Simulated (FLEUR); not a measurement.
## TiNi: energy against a fixed spin moment

How stiff is the moment of TiNi, and are there other minima?

Calculated with FLEUR MaX-R8.1; PBE; all-electron FLAPW, Dirac cores, scalar-relativistic bands.

## 1. Set-up

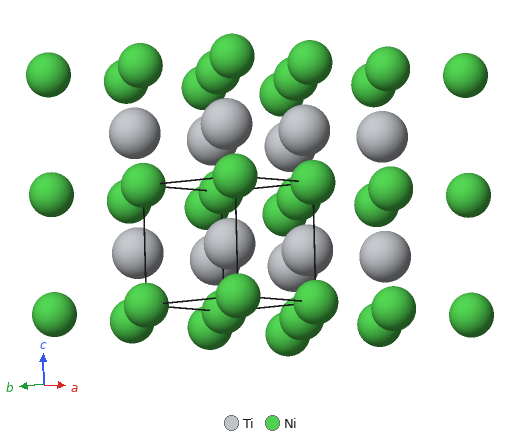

Start, viewed from a free direction; titanium light grey, nickel green. 3×2×2 cells are drawn. Some periodic images of atoms are drawn too.

Coordinates:

```cif
data_structure
_symmetry_space_group_name_H-M 'P 1'
_symmetry_Int_Tables_number 1
_cell_length_a 3.0150
_cell_length_b 3.0150
_cell_length_c 3.0150
_cell_angle_alpha 90.000
_cell_angle_beta 90.000
_cell_angle_gamma 90.000
_cell_volume 27.41
loop_
_atom_site_label
_atom_site_type_symbol
_atom_site_fract_x
_atom_site_fract_y
_atom_site_fract_z
_atom_site_occupancy
Ti1 Ti 0.50000 0.50000 0.50000 1
Ni2 Ni 0.00000 0.00000 0.00000 1
```

## 2. Unconstrained state

The free run tells which range of moments is worth scanning.

inpgen writes inp.xml from crystal.txt; cutoffs, mixing, functional, smearing and local orbitals are then set in the file. The k list default-1 (kpts.xml, not shown) is a Γ-centred 12×12×12 mesh; where the ranks do not divide the number of points, some are split in two of half the weight.

The input, inp.xml:

```
<?xml version="1.0" encoding="UTF-8" standalone="no"?>
<fleurInput fleurInputVersion="0.39">
   <comment>
      TiNi
   </comment>
   <calculationSetup>
      <cutoffs Kmax="3.6" Gmax="10.8" GmaxXC="10.8" numbands="0"/>
      <scfLoop itmax="120" minDistance="0.00002" maxIterBroyd="15" imix="Anderson" alpha="0.05" precondParam="0.0" spinf="2.0" sdNocoIR="T"/>
      <coreElectrons ctail="T" frcor="F" kcrel="0" coretail_lmax="0"/>
      <xcFunctional name="pbe" relativisticCorrections="F"/>
      <magnetism jspins="2"/>
      <soc l_soc="F" theta="0.0" phi="0.0" spav="F"/>
      <expertModes spex="0" secvar="F"/>
      <geometryOptimization l_f="F" forcealpha="1.0" forcemix="BFGS" epsdisp="0.00001" epsforce="0.00001"/>
      <ldaU l_linMix="F" mixParam="0.05" spinf="1.0"/>
   </calculationSetup>
   <cell>
      <bzIntegration valenceElectrons="30.0" mode="hist" fermiSmearingEnergy="0.00183747">
         <kPointListSelection listName="default-1"/>
         <xi:include xmlns:xi="http://www.w3.org/2001/XInclude" href="kpts.xml"> </xi:include>
      </bzIntegration>
      <xi:include xmlns:xi="http://www.w3.org/2001/XInclude" href="sym.xml"> </xi:include>
      <bulkLattice scale="1.0">
         <bravaisMatrix>
            <row-1>    5.6975242656690002     0.0000000000000000     0.0000000000000000</row-1>
            <row-2>    0.0000000000000000     5.6975242656690002     0.0000000000000000</row-2>
            <row-3>    0.0000000000000000     0.0000000000000000     5.6975242656690002</row-3>
         </bravaisMatrix>
      </bulkLattice>
   </cell>
   <atomSpecies>
      <species name="Titanium (Ti)" element="Ti" atomicNumber="22">
         <mtSphere radius="2.41" gridPoints="797" logIncrement="0.015"/>
         <atomicCutoffs lmax="10" lnonsphr="8"/>
         <electronConfig flipSpins="F">
            <coreConfig>(1s1/2) (2s1/2) (2p1/2) (2p3/2)</coreConfig>
            <valenceConfig>(3s1/2) (3p1/2) (3p3/2) (4s1/2) (3d3/2) (3d5/2)</valenceConfig>
            <stateOccupation state="(3d3/2)" spinUp="0.400000" spinDown="0.400000"/>
            <stateOccupation state="(3d5/2)" spinUp="0.600000" spinDown="0.600000"/>
         </electronConfig>
         <energyParameters s="4" p="4" d="3" f="4"/>
         <lo type="SCLO" l="0" n="3" eDeriv="0"/>
         <lo type="SCLO" l="1" n="3" eDeriv="0"/>
      </species>
      <species name="Nickel (Ni1.000" element="Ni" atomicNumber="28">
         <mtSphere radius="2.41" gridPoints="797" logIncrement="0.015"/>
         <atomicCutoffs lmax="10" lnonsphr="8"/>
         <electronConfig flipSpins="F">
            <coreConfig>(1s1/2) (2s1/2) (2p1/2) (2p3/2)</coreConfig>
            <valenceConfig>(3s1/2) (3p1/2) (3p3/2) (4s1/2) (3d3/2) (3d5/2)</valenceConfig>
            <stateOccupation state="(3d3/2)" spinUp="1.6" spinDown="1.6"/>
            <stateOccupation state="(3d5/2)" spinUp="2.9" spinDown="1.9"/>
         </electronConfig>
         <energyParameters s="4" p="4" d="3" f="4"/>
         <lo type="SCLO" l="0" n="3" eDeriv="0"/>
         <lo type="SCLO" l="1" n="3" eDeriv="0"/>
      </species>
   </atomSpecies>
   <atomGroups>
      <atomGroup species="Titanium (Ti)">
         <relPos label="                   1">1.000/2.000 1.000/2.000 1.000/2.000</relPos>
         <force calculate="T" relaxXYZ="TTT"/>
      </atomGroup>
      <atomGroup species="Nickel (Ni1.000">
         <relPos label="                   2">.0000000000 .0000000000 .0000000000</relPos>
         <force calculate="T" relaxXYZ="TTT"/>
      </atomGroup>
   </atomGroups>
   <output dos="F" band="F" slice="F">
      <bandDOS minEnergy="-.5*Htr" maxEnergy="0.5*Htr" sigma="0.015" storeEVData="T"/>
      <plotting iplot="0" polar="F">
         <plot TwoD="T" vec1="  1.0  0.0  0.0" vec2="  0.0  1.0  0.0" vec3="  0.0  0.0  1.0" zero="  0.0  0.0  0.0" file="plot"/>
      </plotting>
      <moessbauerParams electricFieldGradient="F" isomerShift="F" coreHyperfine="F" valenceHyperfine="F"/>
   </output>
</fleurInput>
```

The input, crystal.txt:

```
TiNi
&input film=F cartesian=F /
3.01500000000  0.00000000000  0.00000000000
0.00000000000  3.01500000000  0.00000000000
0.00000000000  0.00000000000  3.01500000000
1.8897261246
1.0 1.0 1.0

2
22 0.50000000000  0.50000000000  0.50000000000
28 0.00000000000  0.00000000000  0.00000000000 : 1.000

&kpt div1=12 div2=12 div3=12 gamma=T /
```

Launch:

```bash
OMP_NUM_THREADS=1 inpgen -f crystal.txt > inpgen.log  # inp.xml is then edited as shown
OMP_NUM_THREADS=1 mpirun -n 4 fleur_MPI > fleur.log
```

What it wrote:

```text
Welcome to FLEUR        (www.flapw.de)
      MaX-Release 8.1          (www.max-centre.eu)

 ========== k-point set info ==========
 Selected k-point list: default-1
 k-point list type: mesh
 12 x 12 x 12
 Number of k points: 84

 ------------Calculation Setup---------------------------
 Number of MPI-tasks      :            4
 Number of PE/node        :            4
 Number of OMP-threads    :            1
 k-points in parallel     :            4
 pe's per k-point         :            1
 No of k-point loops      :           21
 Eigenvalue solver        :       lapack
 Number of basis functions:          167
 Approximate size of matrices (H+S) per k-point:         0.000 GB
 --------------------------------------------------------
 Iteration:     1   Distance:      24.20157031 me/bohr^3
 Iteration:     2   Distance:      17.76042965 me/bohr^3
 Iteration:     3   Distance:      12.59822239 me/bohr^3
 Iteration:     4   Distance:      27.27735257 me/bohr^3
 Iteration:     5   Distance:      66.70933264 me/bohr^3
 Iteration:     6   Distance:      75.08246994 me/bohr^3
 Iteration:     7   Distance:      47.99936554 me/bohr^3
 Iteration:     8   Distance:      70.32727462 me/bohr^3
 Iteration:     9   Distance:      74.44460467 me/bohr^3
 Iteration:    10   Distance:      83.28217032 me/bohr^3
[... 24 iterations left out ...]
 Iteration:    35   Distance:       0.01323410 me/bohr^3
 Iteration:    36   Distance:       0.01016442 me/bohr^3
 Iteration:    37   Distance:       0.01032654 me/bohr^3
 Iteration:    38   Distance:       0.00241538 me/bohr^3
 Iteration:    39   Distance:       0.00034133 me/bohr^3
 Iteration:    40   Distance:       0.00037156 me/bohr^3
 Iteration:    41   Distance:       0.00009049 me/bohr^3
 Iteration:    42   Distance:       0.00019755 me/bohr^3
 Iteration:    43   Distance:       0.00003726 me/bohr^3
 Iteration:    44   Distance:       0.00001956 me/bohr^3

 ********************************************************************
 Run finished successfully
 Stop message:
   all done
 ********************************************************************

--- out.xml (last complete iteration) ---
<iteration numberForCurrentRun="   44" overallNumber="   44">
         <energyParameters units="Htr">
            <atomicEP atomType="1" spin="1" branch="4s" branchLowest="-1.74" branchHighest="2.18" value="0.2094497327"/>
            <atomicEP atomType="1" spin="1" branch="4p" branchLowest="-0.83" branchHighest="2.67" value="0.3197529890"/>
            <atomicEP atomType="1" spin="1" branch="3d" branchLowest="-9.99" branchHighest="0.58" value="0.3313863015"/>
            <atomicEP atomType="1" spin="1" branch="4f" branchLowest="-9.99" branchHighest="3.07" value="0.6033223226"/>
            <loAtomicEP atomType="1" spin="1" branch="3s" branchLowest="-19.20" branchHighest="-1.74" value="-1.7624998450"/>
            <loAtomicEP atomType="1" spin="1" branch="3p" branchLowest="-15.79" branchHighest="-0.83" value="-0.8902126892"/>
            <atomicEP atomType="2" spin="1" branch="4s" branchLowest="-3.46" branchHighest="1.43" value="0.1929735713"/>
            <atomicEP atomType="2" spin="1" branch="4p" branchLowest="-2.00" branchHighest="1.99" value="0.3362626845"/>
            <atomicEP atomType="2" spin="1" branch="3d" branchLowest="-9.99" branchHighest="0.34" value="0.2610520658"/>
            <atomicEP atomType="2" spin="1" branch="4f" branchLowest="-9.99" branchHighest="3.36" value="0.6583386411"/>
            <loAtomicEP atomType="2" spin="1" branch="3s" branchLowest="-35.46" branchHighest="-3.46" value="-3.4662208821"/>
            <loAtomicEP atomType="2" spin="1" branch="3p" branchLowest="-30.42" branchHighest="-2.00" value="-2.0112340001"/>
            <atomicEP atomType="1" spin="2" branch="4s" branchLowest="-1.74" branchHighest="2.18" value="0.2094493565"/>
            <atomicEP atomType="1" spin="2" branch="4p" branchLowest="-0.83" branchHighest="2.67" value="0.3197526049"/>
            <atomicEP atomType="1" spin="2" branch="3d" branchLowest="-9.99" branchHighest="0.58" value="0.3313859968"/>
            <atomicEP atomType="1" spin="2" branch="4f" branchLowest="-9.99" branchHighest="3.07" value="0.6033219308"/>
            <loAtomicEP atomType="1" spin="2" branch="3s" branchLowest="-19.20" branchHighest="-1.74" value="-1.7625000778"/>
            <loAtomicEP atomType="1" spin="2" branch="3p" branchLowest="-15.79" branchHighest="-0.83" value="-0.8902129255"/>
            <atomicEP atomType="2" spin="2" branch="4s" branchLowest="-3.46" branchHighest="1.43" value="0.1929735689"/>
            <atomicEP atomType="2" spin="2" branch="4p" branchLowest="-2.00" branchHighest="1.99" value="0.3362626847"/>
            <atomicEP atomType="2" spin="2" branch="3d" branchLowest="-9.99" branchHighest="0.34" value="0.2610520120"/>
            <atomicEP atomType="2" spin="2" branch="4f" branchLowest="-9.99" branchHighest="3.36" value="0.6583386432"/>
            <loAtomicEP atomType="2" spin="2" branch="3s" branchLowest="-35.46" branchHighest="-3.46" value="-3.4662209541"/>
            <loAtomicEP atomType="2" spin="2" branch="3p" branchLowest="-30.42" branchHighest="-2.00" value="-2.0112340701"/>
         </energyParameters>
         <bandgap value="0.0195783312" units="eV"/>
         <sumValenceSingleParticleEnergies value="-24.4035264261" units="Htr"/>
         <FermiEnergy value="0.3384393198" units="Htr"/>
         <valenceDensity>
            <mtCharges spin="1">
               <mtCharge atomType="1" total="5.1960406" s="1.1325116" p="3.1046000" d="0.9429431" f="0.0126621"/>
               <mtCharge atomType="2" total="8.7313543" s="1.2986543" p="3.2395011" d="4.1828422" f="0.0078277"/>
            </mtCharges>
            <mtCharges spin="2">
               <mtCharge atomType="1" total="5.1960463" s="1.1325117" p="3.1046002" d="0.9429485" f="0.0126621"/>
               <mtCharge atomType="2" total="8.7313564" s="1.2986543" p="3.2395014" d="4.1828439" f="0.0078278"/>
            </mtCharges>
            <spinDependentCharge spin="1" total="14.9999955" interstitial="1.0726006" mtSpheres="13.9273949"/>
            <spinDependentCharge spin="2" total="15.0000045" interstitial="1.0726019" mtSpheres="13.9274027"/>
            <totalCharge value="30.0000000001"/>
         </valenceDensity>
         <coreStates atomType="     1" atomicNumber=" 22" spin="1" kinEnergy="    396.5990672463" eigValSum="   -244.9240443280" lostElectrons=" 0.000000">
            <state n="1" l="0" j="0.5" energy="-178.3572197342" weight="1.0000000000"/>
            <state n="2" l="0" j="0.5" energy="-19.1966366511" weight="1.0000000000"/>
            <state n="2" l="1" j="0.5" energy="-15.9314474301" weight="1.0000000000"/>
            <state n="2" l="1" j="1.5" energy="-15.7193702563" weight="2.0000000000"/>
         </coreStates>
         <coreStates atomType="     1" atomicNumber=" 22" spin="2" kinEnergy="    396.5990664642" eigValSum="   -244.9240445596" lostElectrons=" 0.000000">
            <state n="1" l="0" j="0.5" energy="-178.3572197345" weight="1.0000000000"/>
            <state n="2" l="0" j="0.5" energy="-19.1966367201" weight="1.0000000000"/>
            <state n="2" l="1" j="0.5" energy="-15.9314474835" weight="1.0000000000"/>
            <state n="2" l="1" j="1.5" energy="-15.7193703108" weight="2.0000000000"/>
         </coreStates>
         <coreStates atomType="     2" atomicNumber=" 28" spin="1" kinEnergy="    677.2501783723" eigValSum="   -427.8430068097" lostElectrons=" 0.000000">
            <state n="1" l="0" j="0.5" energy="-301.1155471274" weight="1.0000000000"/>
            <state n="2" l="0" j="0.5" energy="-35.4590445398" weight="1.0000000000"/>
            <state n="2" l="1" j="0.5" energy="-30.8511896615" weight="1.0000000000"/>
            <state n="2" l="1" j="1.5" energy="-30.2086127405" weight="2.0000000000"/>
         </coreStates>
         <coreStates atomType="     2" atomicNumber=" 28" spin="2" kinEnergy="    677.2501780348" eigValSum="   -427.8430069339" lostElectrons=" 0.000000">
            <state n="1" l="0" j="0.5" energy="-301.1155471291" weight="1.0000000000"/>
            <state n="2" l="0" j="0.5" energy="-35.4590445765" weight="1.0000000000"/>
            <state n="2" l="1" j="0.5" energy="-30.8511896896" weight="1.0000000000"/>
            <state n="2" l="1" j="1.5" energy="-30.2086127694" weight="2.0000000000"/>
         </coreStates>
         <allElectronCharges>
            <spinDependentCharge spin="1" total="24.9999955" interstitial="1.0726006" mtSpheres="23.9273949"/>
            <spinDependentCharge spin="2" total="25.0000045" interstitial="1.0726019" mtSpheres="23.9274027"/>
            <totalCharge value="49.9999999999"/>
         </allElectronCharges>
         <magneticMomentsInMTSpheres units="muBohr">
            <globalMagMoment atomType="1" vec="0.00000   0.00000  -0.00001"/>
            <localMagMoment atomType="1" vec="0.00000   0.00000  -0.00001"/>
            <globalMagMoment atomType="2" vec="0.00000   0.00000   0.00000"/>
            <localMagMoment atomType="2" vec="0.00000   0.00000   0.00000"/>
         </magneticMomentsInMTSpheres>
         <moessbauerParams unitsHFF="kG" unitsIS="e/bohr^3" unitsEFG="Htr/bohr^2">
         </moessbauerParams>
         <totalEnergy value="    -2374.6753511252" units="Htr">
            <sumOfEigenvalues value="    -1369.9376290573">
               <coreElectrons value="-1345.5341026312"/>
               <valenceElectrons value="-24.4035264261"/>
            </sumOfEigenvalues>
            <densityCoulombPotentialIntegral value="-3639.8188022739"/>
            <densityEffectivePotentialIntegral value="-3777.0893412433"/>
            <chargeDenXCDenIntegral value="-105.7791169512"/>
            <FockExchangeEnergyValence value="0.0000000000"/>
            <FockExchangeEnergyCore value="0.0000000000"/>
            <atomTypeDependentContributions atomType="1">
               <electronNucleiInteractionDifferentMTs value="1010.8863818842"/>
               <MadelungTerm value="-10.2803056751"/>
            </atomTypeDependentContributions>
            <atomTypeDependentContributions atomType="2">
               <electronNucleiInteractionDifferentMTs value="1827.1473542706"/>
               <MadelungTerm value="-7.8245033932"/>
            </atomTypeDependentContributions>
            <tkbTimesEntropy value="0.0010019842"/>
            <freeEnergy value="-2374.6763531094"/>
            <extrapolationTo0K value="-2374.6758521173"/>
         </totalEnergy>
         <densityConvergence units="me/bohr^3">
            <chargeDensity spin="1" distance="0.0000122492"/>
            <chargeDensity spin="2" distance="0.0000140010"/>
            <overallChargeDensity distance="0.0000175916"/>
            <spinDensity distance="0.0000195621"/>
         </densityConvergence>
      </iteration>
```

It took 32 s on 4 MPI ranks of Intel Xeon Platinum 8559C (Emerald Rapids), shared host; peak memory 0.26 GiB.

The spin moment in the muffin-tin sphere vanishes on all atoms.

Read from the output:

- free energy: -64618.2355 eV
- program's band gap on this mesh (in a metal only a level spacing): 0.01958 eV
- final state: non-magnetic

After 44 cycles the seed has died away: no moment is left.

## 3. No spin polarisation

Edit inp.xml of step 2 so:

```diff
@@ -10,3 +10,3 @@
       <xcFunctional name="pbe" relativisticCorrections="F"/>
-      <magnetism jspins="2"/>
+      <magnetism jspins="1"/>
       <soc l_soc="F" theta="0.0" phi="0.0" spav="F"/>
@@ -44,3 +44,3 @@
       </species>
-      <species name="Nickel (Ni1.000" element="Ni" atomicNumber="28">
+      <species name="Nickel (Ni)" element="Ni" atomicNumber="28">
          <mtSphere radius="2.41" gridPoints="797" logIncrement="0.015"/>
@@ -50,4 +50,4 @@
             <valenceConfig>(3s1/2) (3p1/2) (3p3/2) (4s1/2) (3d3/2) (3d5/2)</valenceConfig>
-            <stateOccupation state="(3d3/2)" spinUp="1.6" spinDown="1.6"/>
-            <stateOccupation state="(3d5/2)" spinUp="2.9" spinDown="1.9"/>
+            <stateOccupation state="(3d3/2)" spinUp="1.600000" spinDown="1.600000"/>
+            <stateOccupation state="(3d5/2)" spinUp="2.400000" spinDown="2.400000"/>
          </electronConfig>
@@ -63,3 +63,3 @@
       </atomGroup>
-      <atomGroup species="Nickel (Ni1.000">
+      <atomGroup species="Nickel (Ni)">
          <relPos label="                   2">.0000000000 .0000000000 .0000000000</relPos>
```

Edit crystal.txt of step 2 so:

```diff
@@ -10,3 +10,3 @@
 22 0.50000000000  0.50000000000  0.50000000000
-28 0.00000000000  0.00000000000  0.00000000000 : 1.000
+28 0.00000000000  0.00000000000  0.00000000000
```

What it wrote:

```text
[banner, memory and clock lines left out]
Welcome to FLEUR        (www.flapw.de)
      MaX-Release 8.1          (www.max-centre.eu)

 ========== k-point set info ==========
 Selected k-point list: default-1
 k-point list type: mesh
 12 x 12 x 12
 Number of k points: 84

 [... set-up left out ...]
 Iteration:     1   Distance:      25.10544471 me/bohr^3
 Iteration:     2   Distance:      13.97534003 me/bohr^3
 Iteration:     3   Distance:       9.60225758 me/bohr^3
 Iteration:     4   Distance:      21.95207375 me/bohr^3
 Iteration:     5   Distance:       3.12513117 me/bohr^3
 Iteration:     6   Distance:       6.01228709 me/bohr^3
 Iteration:     7   Distance:       2.18000766 me/bohr^3
 Iteration:     8   Distance:       4.36873664 me/bohr^3
[... lines left out ...]
 Iteration:    14   Distance:       0.00371612 me/bohr^3
 Iteration:    15   Distance:       0.00136578 me/bohr^3
 Iteration:    16   Distance:       0.00036003 me/bohr^3
 Iteration:    17   Distance:       0.00016899 me/bohr^3
 Iteration:    18   Distance:       0.00005031 me/bohr^3
 Iteration:    19   Distance:       0.00000775 me/bohr^3

 ********************************************************************
 Run finished successfully
 Stop message:
   all done
 ********************************************************************

--- out.xml (last complete iteration) ---
<iteration numberForCurrentRun="   19" overallNumber="   19">
         [... left out ...]
         <bandgap value="0.0195840372" units="eV"/>
         <sumValenceSingleParticleEnergies value="-24.4035270400" units="Htr"/>
         <FermiEnergy value="0.3384393051" units="Htr"/>
         [... left out ...]
         <totalEnergy value="    -2374.6753511726" units="Htr">
            <sumOfEigenvalues value="    -1369.9376299181">
               <coreElectrons value="-1345.5341028782"/>
               <valenceElectrons value="-24.4035270400"/>
            </sumOfEigenvalues>
         [... left out ...]
            <freeEnergy value="-2374.6763531568"/>
            <extrapolationTo0K value="-2374.6758521647"/>
         </totalEnergy>
         <densityConvergence units="me/bohr^3">
            <chargeDensity spin="1" distance="0.0000077489"/>
         </densityConvergence>
      </iteration>
```

Run time: 9.6 s. Hardware: 4 MPI ranks; peak memory 0.24 GiB; 37 s of CPU time.

This step gave:

```yaml
free_energy: -64618.2355 eV
program_s_band_gap_on_this_mesh_in_a_metal_only_a_level_spacing: 0.01958 eV
final_state: non-magnetic (no spin polarisation)
```

Its energy lies -0.0 meV a cell from the free run's.

(Part 1 of 2 ends here.)

[Logs and program files are shortened in this print: banners, set-up blocks, solver, clock and traceback lines can be left out without a mark of their own.]

[Logs are printed without paths, hosts, clocks, repeated set-up lines and the standing remarks that a program may print on its own settings, such as how far it seeks lower states.]

[Hosts, paths, dates, database ids (printed as entryN), source tags and the programs' standing remarks are cut or masked in the printed files.]

[Where a cell is said to come from a database of computed structures, the database is the Materials Project.]
